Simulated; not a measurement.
## Molecular dynamics, with input and output: MgAu (part 1 of 2)

MgAu (Pm-3m, 4 atoms in the cell), computed with DFT, PBEsol, PAW with the program's default frozen-core files, scalar-relativistic, no spin polarisation.

The structure derives from an entry of the Crystallography Open Database. It belongs to a series of runs on one base structure; here: 30 steps of 1.5 fs from 300 K. Figures and captions count atoms from 1; the log counts them from 0 in places.

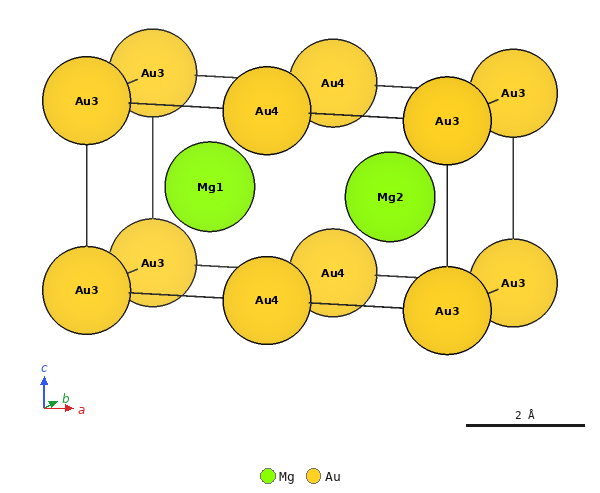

*The starting structure (spheres-only view of the cell of the calculation, seen slightly off an axis; atoms are numbered from 1 in the order of the input).*

### Input file
```yaml
crystal:
  lattice:
    - [6.518, 0.0, 0.0]
    - [0.0, 3.259, 0.0]
    - [0.0, 0.0, 3.259]
  atoms:
    - { symbol: Mg, position: [0.25, 0.5, 0.5] }
    - { symbol: Mg, position: [0.75, 0.5, 0.5] }
    - { symbol: Au, position: [0.0, 0.0, 0.0] }
    - { symbol: Au, position: [0.5, 0.0, 0.0] }
kpoints:
  mp_grid: { grid: [3, 6, 6] }
scf:
  occupations: { method: fermi_dirac, width: 0.08 }
hamiltonian:
  xc: pbesol
  pseudopotentials: { kind: paw }
output:
  forces: true
  stress: true
md:
  timestep: 1.5
  n_steps: 30
  ensemble: nve
  temperature: 300
  initial_velocities: maxwell_boltzmann
  seed: 224479
```

Run on 2 threads of Arm Neoverse V1, 24 GiB of memory available, shared host.

Run as:
```bash
dft run input.yaml --threads 2 --pin off --max-ram 4096MiB --backend cpu --events-out ev --progress --plain --runs-dir out
```

### Log
```
Warning: md: disabling space-group detection — thermal motion breaks the input geometry's symmetry, so no spatial operation reduces the k-mesh or symmetrises the density; time reversal is kept, so that k and −k are solved as one point where they differ and the mesh holds both, and exact exchange and, on two spinor components, a DFT+U term hold to it where the run has them: on two components no moment then forms, and a state that bears one, which a typed moment (crystal.atoms[].spin; refused beside efield: under a hybrid functional) reaches, can lie lower, under hf by electronvolts; crystal.symmetry.detect: false (a key that needs symmetry detection or time reversal refuses this as the deck is read) with time_reversal: false beside it drops time reversal too
Warning: output.stress: scf.convergence.dr2_threshold = 4e-9 eV (the default of an md: trajectory) is looser than the 4e-10 eV advised for a printed stress (1e-10 eV for each atom of the cell: 4). What an SCF threshold leaves in a stress goes as its square root, and in the free energy as the threshold itself, and one threshold admits the most on a small cell: of the crystals measured, under no hybrid functional and no lock of the moments, on runs that ended without the residual-converged pass, on stresses that held no estimate of that error, the worst erred by over 100 MPa in a component at 1e-7 eV an atom and by under 5 at 1e-10. Set scf.convergence.dr2_threshold to 4e-10 eV or tighter. The threshold is an SCF's pass mark: one that does not reach it within its budget of iterations ends unconverged, or closes short of it on a stop that the run arms, and scf.convergence.dr2_threshold's page says what that costs each kind of run
Engine: dft, aarch64-unknown-linux-gnu
Pseudopotentials: kind: paw
Pseudopotential: Mg, paw, valence charge 10, recommended cutoff 420 eV (normal), Mg.paw
Pseudopotential: Au, paw, valence charge 19, recommended cutoff 420 eV (normal), Au.paw
Functional definition: PBEsol
  exchange = pbesol_x
  correlation = pbesol_c
Crystal: 4 atoms, lattice volume = 69.228 Å³
Basis set: ecut = 420 eV, 1373 PW (Γ), exchange–correlation on 90×48×48 points (8 copies of the dense FFT grid, shifted against one another)
Bands: 35, of which v1, the nominal top of the filled ones, is band 29 counted from 1 (28 counted from 0)
Symmetry: 1 space group operations
k-points: 56 of 108 (time reversal used)
Non-local potential: Mg, projectors of the file, l = 0: 3, l = 1: 2, l = 2: 1
Non-local potential: Au, projectors of the file, l = 0: 3, l = 1: 2, l = 2: 2, l = 3: 1
PAW form: soft (Blöchl's): semilocal exchange-correlation on the pseudo side does not see the compensation charge
PAW frozen core: Mg, regenerated for the run's functional, and the local potential with it (the file was generated under x = pbe(κ = 0.804, μ = 0.2195149727645171), c = pbe(β = 0.06672455060314922))
PAW frozen core: Au, regenerated for the run's functional, and the local potential with it (the file was generated under x = pbe(κ = 0.804, μ = 0.2195149727645171), c = pbe(β = 0.06672455060314922))
PAW one-centre angular grid: Mg, 110 points (default); XC on 64 Gauss nodes
PAW one-centre angular grid: Au, 590 points (default); XC on 64 Gauss nodes
Initial density: superposition of atomic densities (neutral atoms: chi_scale 0, normalization atom), corrected by the library's trained network
Initial wavefunctions: pseudopotential atomic-orbital guess
Functional: x = pbesol(κ = 0.804, μ = 0.12345679012345678), c = pbesol(β = 0.046)
SCF iter   1: F=—  HF=-29840.624576 eV  |F-HF|=—  |Δ(HF+E_count)|=         —  Δρ=3.94e-3  dr2=7.07e-3  ethr=1.77e-3  ⟨swp⟩=6.0  Hψ=7188  notcnv=0  defer=12
preconditioner: auto → Kerker (q_TF=auto, 2.649 Å⁻¹)  [metal: Δε(μ)=0.197 eV  Ē_g=9.208 eV  σ=0.080 eV  W_gap=0.47  n_scr=16 (ndim 8)  ℏωp=22.8 eV  f_vac=0.000  D(μ)=1.50/eV (n_scr^D=8)]
SCF iter   2: F=—  HF=-29840.624013 eV  |F-HF|=—  |Δ(HF+E_count)|=   5.63e-4  Δρ=1.72e-3  dr2=1.33e-3  ethr=1.22e-5  ⟨swp⟩=2.9  Hψ=3538  notcnv=0  defer=12
SCF iter   3: F=—  HF=-29840.623521 eV  |F-HF|=—  |Δ(HF+E_count)|=   4.92e-4  Δρ=5.86e-4  dr2=2.78e-4  ethr=2.28e-6  ⟨swp⟩=2.4  Hψ=3374  notcnv=0  defer=12
SCF iter   4: F=—  HF=-29840.623424 eV  |F-HF|=—  |Δ(HF+E_count)|=   9.73e-5  Δρ=1.43e-4  dr2=2.52e-5  ethr=4.80e-7  ⟨swp⟩=2.0  Hψ=2370  notcnv=0  defer=12
SCF iter   5: F=—  HF=-29840.623374 eV  |F-HF|=—  |Δ(HF+E_count)|=   5.06e-5  Δρ=5.54e-5  dr2=1.36e-6  ethr=4.35e-8  ⟨swp⟩=2.0  Hψ=2690  notcnv=0  defer=12
SCF iter   6: F=—  HF=-29840.623379 eV  |F-HF|=—  |Δ(HF+E_count)|=   5.11e-6  Δρ=1.63e-5  dr2=1.80e-7  ethr=2.35e-9  ⟨swp⟩=2.8  Hψ=3461  notcnv=0  defer=12
SCF iter   7: F=—  HF=-29840.623379 eV  |F-HF|=—  |Δ(HF+E_count)|=   2.73e-8  Δρ=4.52e-6  dr2=1.22e-8  ethr=3.11e-10  ⟨swp⟩=2.2  Hψ=2822  notcnv=0  defer=12
SCF iter   8: F=-29840.623379 eV  HF=-29840.623379 eV  |F-HF|=4.37e-11  |Δ(HF+E_count)|=   1.18e-9  Δρ=6.44e-7  dr2=2.02e-10  ethr=6.90e-12  ⟨swp⟩=4.0  Hψ=6191  notcnv=0
SCF 1 converged in 8 iterations: F = -29840.623379 eV  dr2 = 2.02e-10
  greatest PAW one-centre occupation: 1.001 electrons in one spin orbital (limit 2), on the Au atom at site 2 (counted from 0), in its partial waves of l = 0
md step     0: t =     0.00 fs  T =   300.0 K  F+E_penalty+E_count = -29840.62337868 eV  E_kin = 0.116334 eV  conserved = -29840.50704469 eV  P_inst = 0.5239 GPa  (8 SCF iters)
Initial density: handed on by an earlier stage of this run
Initial wavefunctions: those handed on with the density
iter 1 solved again at ethr=7.28e-7 eV; its pass at ethr=3.10e-3 eV (dr2=4.22e-4 eV) is discarded
SCF iter   1: F=—  HF=-29840.623293 eV  |F-HF|=—  |Δ(HF+E_count)|=         —  Δρ=9.33e-4  dr2=4.51e-4  ethr=7.28e-7  ⟨swp⟩=2.6  Hψ=8459  notcnv=0
preconditioner: auto → Kerker (q_TF=auto, 2.649 Å⁻¹)  [metal: Δε(μ)=0.204 eV  Ē_g=9.219 eV  σ=0.080 eV  W_gap=0.48  n_scr=16 (ndim 8)  ℏωp=22.8 eV  f_vac=0.000  D(μ)=1.48/eV (n_scr^D=8)]
SCF iter   2: F=—  HF=-29840.623204 eV  |F-HF|=—  |Δ(HF+E_count)|=   8.96e-5  Δρ=5.30e-4  dr2=1.76e-4  ethr=7.28e-7  ⟨swp⟩=1.0  Hψ=1960  notcnv=0
SCF iter   3: F=—  HF=-29840.623148 eV  |F-HF|=—  |Δ(HF+E_count)|=   5.55e-5  Δρ=6.77e-5  dr2=6.24e-6  ethr=3.04e-7  ⟨swp⟩=2.0  Hψ=2902  notcnv=0
SCF iter   4: F=—  HF=-29840.623111 eV  |F-HF|=—  |Δ(HF+E_count)|=   3.75e-5  Δρ=2.11e-5  dr2=3.16e-7  ethr=1.08e-8  ⟨swp⟩=2.6  Hψ=2926  notcnv=0
SCF iter   5: F=—  HF=-29840.623111 eV  |F-HF|=—  |Δ(HF+E_count)|=   4.03e-7  Δρ=5.62e-6  dr2=4.04e-8  ethr=5.46e-10  ⟨swp⟩=2.5  Hψ=3378  notcnv=0
SCF iter   6: F=-29840.623111 eV  HF=-29840.623111 eV  |F-HF|=1.66e-9  |Δ(HF+E_count)|=   6.40e-9  Δρ=1.58e-6  dr2=2.94e-9  ethr=6.90e-12  ⟨swp⟩=3.1  Hψ=8481  notcnv=0
SCF 2 converged in 6 iterations: F = -29840.623111 eV  dr2 = 2.94e-9
md step     1: t =     1.50 fs  T =   299.3 K  F+E_penalty+E_count = -29840.62311105 eV  E_kin = 0.116067 eV  conserved = -29840.50704436 eV  P_inst = 0.5257 GPa  (6 SCF iters)
[... from here on the SCF iterations and repeated set-up lines of each step are left out, up to the last step ...]
SCF 3 converged in 6 iterations: F = -29840.622312 eV  dr2 = 2.89e-9
md step     2: t =     3.00 fs  T =   297.3 K  F+E_penalty+E_count = -29840.62231181 eV  E_kin = 0.115268 eV  conserved = -29840.50704355 eV  P_inst = 0.5312 GPa  (6 SCF iters)
SCF 4 converged in 6 iterations: F = -29840.620991 eV  dr2 = 3.82e-9
md step     3: t =     4.50 fs  T =   293.8 K  F+E_penalty+E_count = -29840.62099147 eV  E_kin = 0.113949 eV  conserved = -29840.50704246 eV  P_inst = 0.5403 GPa  (6 SCF iters)
SCF 5 converged in 6 iterations: F = -29840.619167 eV  dr2 = 3.66e-9
md step     4: t =     6.00 fs  T =   289.1 K  F+E_penalty+E_count = -29840.61916718 eV  E_kin = 0.112126 eV  conserved = -29840.50704110 eV  P_inst = 0.5528 GPa  (6 SCF iters)
SCF 6 converged in 3 iterations: F = -29840.616862 eV  dr2 = 5.26e-10
md step     5: t =     7.50 fs  T =   283.2 K  F+E_penalty+E_count = -29840.61686248 eV  E_kin = 0.109823 eV  conserved = -29840.50703933 eV  P_inst = 0.5685 GPa  (3 SCF iters)
SCF 7 converged in 3 iterations: F = -29840.614107 eV  dr2 = 1.25e-9
md step     6: t =     9.00 fs  T =   276.1 K  F+E_penalty+E_count = -29840.61410704 eV  E_kin = 0.107070 eV  conserved = -29840.50703713 eV  P_inst = 0.5874 GPa  (3 SCF iters)
SCF 8 converged in 3 iterations: F = -29840.610936 eV  dr2 = 1.33e-9
md step     7: t =    10.50 fs  T =   267.9 K  F+E_penalty+E_count = -29840.61093629 eV  E_kin = 0.103902 eV  conserved = -29840.50703455 eV  P_inst = 0.6092 GPa  (3 SCF iters)
SCF 9 converged in 2 iterations: F = -29840.607391 eV  dr2 = 3.18e-10
md step     8: t =    12.00 fs  T =   258.8 K  F+E_penalty+E_count = -29840.60739099 eV  E_kin = 0.100359 eV  conserved = -29840.50703171 eV  P_inst = 0.6335 GPa  (2 SCF iters)
SCF 10 converged in 2 iterations: F = -29840.603517 eV  dr2 = 1.17e-9
md step     9: t =    13.50 fs  T =   248.8 K  F+E_penalty+E_count = -29840.60351678 eV  E_kin = 0.096488 eV  conserved = -29840.50702867 eV  P_inst = 0.6600 GPa  (2 SCF iters)
SCF 11 converged in 6 iterations: F = -29840.599364 eV  dr2 = 2.81e-9
md step    10: t =    15.00 fs  T =   238.1 K  F+E_penalty+E_count = -29840.59936359 eV  E_kin = 0.092338 eV  conserved = -29840.50702543 eV  P_inst = 0.6884 GPa  (6 SCF iters)
SCF 12 converged in 2 iterations: F = -29840.594985 eV  dr2 = 1.84e-9
md step    11: t =    16.50 fs  T =   226.8 K  F+E_penalty+E_count = -29840.59498503 eV  E_kin = 0.087963 eV  conserved = -29840.50702192 eV  P_inst = 0.7183 GPa  (2 SCF iters)
SCF 13 converged in 3 iterations: F = -29840.590438 eV  dr2 = 8.32e-10
md step    12: t =    18.00 fs  T =   215.1 K  F+E_penalty+E_count = -29840.59043774 eV  E_kin = 0.083420 eV  conserved = -29840.50701823 eV  P_inst = 0.7494 GPa  (3 SCF iters)
SCF 14 converged in 2 iterations: F = -29840.585781 eV  dr2 = 3.92e-9
md step    13: t =    19.50 fs  T =   203.1 K  F+E_penalty+E_count = -29840.58578062 eV  E_kin = 0.078766 eV  conserved = -29840.50701448 eV  P_inst = 0.7812 GPa  (2 SCF iters)
SCF 15 converged in 3 iterations: F = -29840.581074 eV  dr2 = 4.99e-10
md step    14: t =    21.00 fs  T =   191.0 K  F+E_penalty+E_count = -29840.58107414 eV  E_kin = 0.074063 eV  conserved = -29840.50701070 eV  P_inst = 0.8134 GPa  (3 SCF iters)
SCF 16 converged in 2 iterations: F = -29840.576379 eV  dr2 = 2.86e-9
md step    15: t =    22.50 fs  T =   178.9 K  F+E_penalty+E_count = -29840.57637943 eV  E_kin = 0.069372 eV  conserved = -29840.50700694 eV  P_inst = 0.8455 GPa  (2 SCF iters)
SCF 17 converged in 3 iterations: F = -29840.571758 eV  dr2 = 1.01e-9
md step    16: t =    24.00 fs  T =   167.0 K  F+E_penalty+E_count = -29840.57175752 eV  E_kin = 0.064754 eV  conserved = -29840.50700326 eV  P_inst = 0.8771 GPa  (3 SCF iters)
SCF 18 converged in 2 iterations: F = -29840.567268 eV  dr2 = 1.12e-9
md step    17: t =    25.50 fs  T =   155.4 K  F+E_penalty+E_count = -29840.56726844 eV  E_kin = 0.060269 eV  conserved = -29840.50699969 eV  P_inst = 0.9077 GPa  (2 SCF iters)
SCF 19 converged in 2 iterations: F = -29840.562970 eV  dr2 = 3.78e-9
md step    18: t =    27.00 fs  T =   144.3 K  F+E_penalty+E_count = -29840.56297036 eV  E_kin = 0.055974 eV  conserved = -29840.50699629 eV  P_inst = 0.9370 GPa  (2 SCF iters)
SCF 20 converged in 3 iterations: F = -29840.558919 eV  dr2 = 2.49e-10
md step    19: t =    28.50 fs  T =   133.9 K  F+E_penalty+E_count = -29840.55891877 eV  E_kin = 0.051926 eV  conserved = -29840.50699309 eV  P_inst = 0.9648 GPa  (3 SCF iters)
SCF 21 converged in 6 iterations: F = -29840.555166 eV  dr2 = 5.03e-10
md step    20: t =    30.00 fs  T =   124.2 K  F+E_penalty+E_count = -29840.55516556 eV  E_kin = 0.048175 eV  conserved = -29840.50699013 eV  P_inst = 0.9905 GPa  (6 SCF iters)
SCF 22 converged in 2 iterations: F = -29840.551758 eV  dr2 = 2.23e-9
md step    21: t =    31.50 fs  T =   115.5 K  F+E_penalty+E_count = -29840.55175826 eV  E_kin = 0.044771 eV  conserved = -29840.50698747 eV  P_inst = 1.0138 GPa  (2 SCF iters)
SCF 23 converged in 3 iterations: F = -29840.548739 eV  dr2 = 4.52e-10
md step    22: t =    33.00 fs  T =   107.7 K  F+E_penalty+E_count = -29840.54873931 eV  E_kin = 0.041754 eV  conserved = -29840.50698516 eV  P_inst = 1.0346 GPa  (3 SCF iters)
SCF 24 converged in 2 iterations: F = -29840.546145 eV  dr2 = 6.23e-10
md step    23: t =    34.50 fs  T =   101.0 K  F+E_penalty+E_count = -29840.54614530 eV  E_kin = 0.039162 eV  conserved = -29840.50698327 eV  P_inst = 1.0525 GPa  (2 SCF iters)
SCF 25 converged in 2 iterations: F = -29840.544006 eV  dr2 = 2.59e-9
md step    24: t =    36.00 fs  T =    95.5 K  F+E_penalty+E_count = -29840.54400640 eV  E_kin = 0.037025 eV  conserved = -29840.50698184 eV  P_inst = 1.0673 GPa  (2 SCF iters)
SCF 26 converged in 3 iterations: F = -29840.542346 eV  dr2 = 4.05e-10
md step    25: t =    37.50 fs  T =    91.2 K  F+E_penalty+E_count = -29840.54234582 eV  E_kin = 0.035365 eV  conserved = -29840.50698088 eV  P_inst = 1.0790 GPa  (3 SCF iters)
SCF 27 converged in 2 iterations: F = -29840.541179 eV  dr2 = 1.15e-9
md step    26: t =    39.00 fs  T =    88.2 K  F+E_penalty+E_count = -29840.54117939 eV  E_kin = 0.034199 eV  conserved = -29840.50698038 eV  P_inst = 1.0873 GPa  (2 SCF iters)
SCF 28 converged in 2 iterations: F = -29840.540515 eV  dr2 = 2.15e-9
md step    27: t =    40.50 fs  T =    86.5 K  F+E_penalty+E_count = -29840.54051528 eV  E_kin = 0.033535 eV  conserved = -29840.50698037 eV  P_inst = 1.0923 GPa  (2 SCF iters)
SCF 29 converged in 2 iterations: F = -29840.540354 eV  dr2 = 3.04e-9
md step    28: t =    42.00 fs  T =    86.1 K  F+E_penalty+E_count = -29840.54035382 eV  E_kin = 0.033373 eV  conserved = -29840.50698085 eV  P_inst = 1.0940 GPa  (2 SCF iters)
SCF 30 converged in 2 iterations: F = -29840.540687 eV  dr2 = 3.21e-9
md step    29: t =    43.50 fs  T =    86.9 K  F+E_penalty+E_count = -29840.54068746 eV  E_kin = 0.033706 eV  conserved = -29840.50698182 eV  P_inst = 1.0923 GPa  (2 SCF iters)
iter 1 solved again at ethr=3.11e-7 eV; its pass at ethr=3.10e-3 eV (dr2=1.80e-4 eV) is discarded
SCF iter   1: F=—  HF=-29840.541495 eV  |F-HF|=—  |Δ(HF+E_count)|=         —  Δρ=3.07e-4  dr2=5.34e-5  ethr=3.11e-7  ⟨swp⟩=2.3  Hψ=8463  notcnv=0
preconditioner: auto → Kerker (q_TF=auto, 2.649 Å⁻¹)  [metal: Δε(μ)=0.181 eV  Ē_g=9.230 eV  σ=0.080 eV  W_gap=0.44  n_scr=16 (ndim 8)  ℏωp=22.8 eV  f_vac=0.000  D(μ)=1.50/eV (n_scr^D=8)]
SCF iter   2: F=—  HF=-29840.541506 eV  |F-HF|=—  |Δ(HF+E_count)|=   1.08e-5  Δρ=1.70e-4  dr2=1.90e-5  ethr=9.20e-8  ⟨swp⟩=1.0  Hψ=1960  notcnv=0
SCF iter   3: F=—  HF=-29840.541504 eV  |F-HF|=—  |Δ(HF+E_count)|=   2.07e-6  Δρ=1.92e-5  dr2=8.59e-7  ethr=3.28e-8  ⟨swp⟩=2.0  Hψ=2760  notcnv=0
SCF iter   4: F=—  HF=-29840.541501 eV  |F-HF|=—  |Δ(HF+E_count)|=   3.17e-6  Δρ=6.31e-6  dr2=6.29e-8  ethr=1.48e-9  ⟨swp⟩=2.2  Hψ=2690  notcnv=0
SCF iter   5: F=—  HF=-29840.541501 eV  |F-HF|=—  |Δ(HF+E_count)|=   9.40e-9  Δρ=2.27e-6  dr2=5.54e-9  ethr=1.08e-10  ⟨swp⟩=2.4  Hψ=3059  notcnv=0
SCF iter   6: F=-29840.541501 eV  HF=-29840.541501 eV  |F-HF|=5.49e-10  |Δ(HF+E_count)|=  9.97e-10  Δρ=7.45e-7  dr2=7.39e-10  ethr=6.90e-12  ⟨swp⟩=4.0  Hψ=6186  notcnv=0
SCF 31 converged in 6 iterations: F = -29840.541501 eV  dr2 = 7.39e-10
md step    30: t =    45.00 fs  T =    89.0 K  F+E_penalty+E_count = -29840.54150088 eV  E_kin = 0.034518 eV  conserved = -29840.50698325 eV  P_inst = 1.0874 GPa  (6 SCF iters)
```

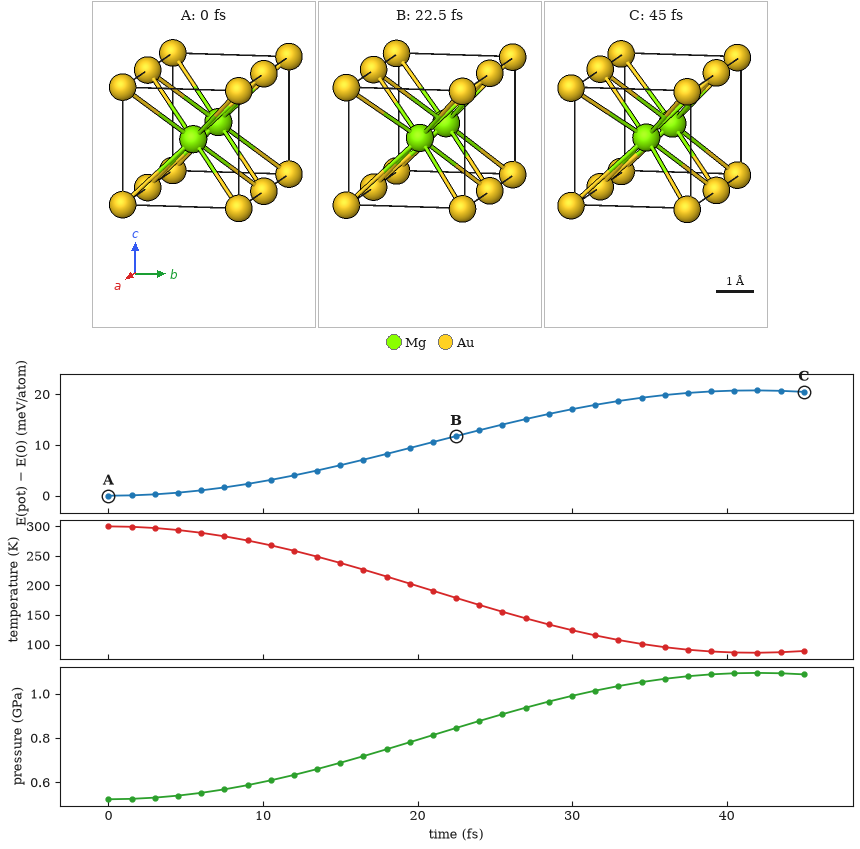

*Frames of the molecular dynamics (ball-and-stick, simulation cell, seen slightly off an axis) above the curves, on which the letters mark them.*

The trajectory kept here has 31 frames over 45 fs. The temperature starts at 300 K, ranges from 86 to 300 K and averages 116 K over the second half. The potential energy ends 20.5 meV/atom above its first value. The conserved quantity stays within 0.016 meV/atom. With the common drift removed, the root-mean-square displacement is 0.09 Å.

```
SCF converged after 6 iterations
Free energy (F): -29840.541501 eV
Harris-Foulkes:  -29840.541501 eV  (|F-HF|=5.49e-10)
Internal energy: -29840.508675 eV  (E = F + TS)
E sigma→0 (E₀):  -29840.525088 eV
Entropy (-TS):   -0.032825 eV (-8.206 meV/atom)
Fermi energy:    14.265413 eV
--- Per-component energies (eV) ---
  E_band       = -1218.559721
  E_kinetic    = 1364.445700
  E_local      = -6929.800013  (includes V_loc(G=0)·N_el)
  E_nonlocal   = 342.120789
  E_hartree    = 2705.423780
  E_xc         = -513.709404
  E_vxc        = -627.806163  (∫ρ·V_xc dr)
  E_paw        = -19691.679929  (= ΣΔE_a)
  E_vpaw       = -778.369262  (= ΣTr[D̂ρ^β])
  E_aug_tail   = 0.002740  (compensation charges beyond the density's cutoff)
  E_ewald      = -7118.049020
  E_core_change = 0.736683  (= ΣΔE_core)
  E_smearing   = -0.032825  (= −TS)
  E_closure    = 0.000000  (closes the sum)
  Σ components = -29840.541501   (vs F -29840.541501, Δ=0.00e0)
--- Forces (eV/Å), atoms counted from 1 ---
  atom   1  Mg     0.32686726    -0.35339853     0.17799451
  atom   2  Mg     0.47842862    -0.07044880    -0.08858288
  atom   3  Au    -0.44817055     0.42100705    -0.00020163
  atom   4  Au    -0.35712958     0.00284153    -0.08921167
  max |Σ_I F_I| component: 4.25e-6 eV/Å
```

The run behind this (4 atoms in its input) took 2 min of wall time on 2 threads of Arm Neoverse V1. The machine was shared, so the time is rough. The program was a development build.
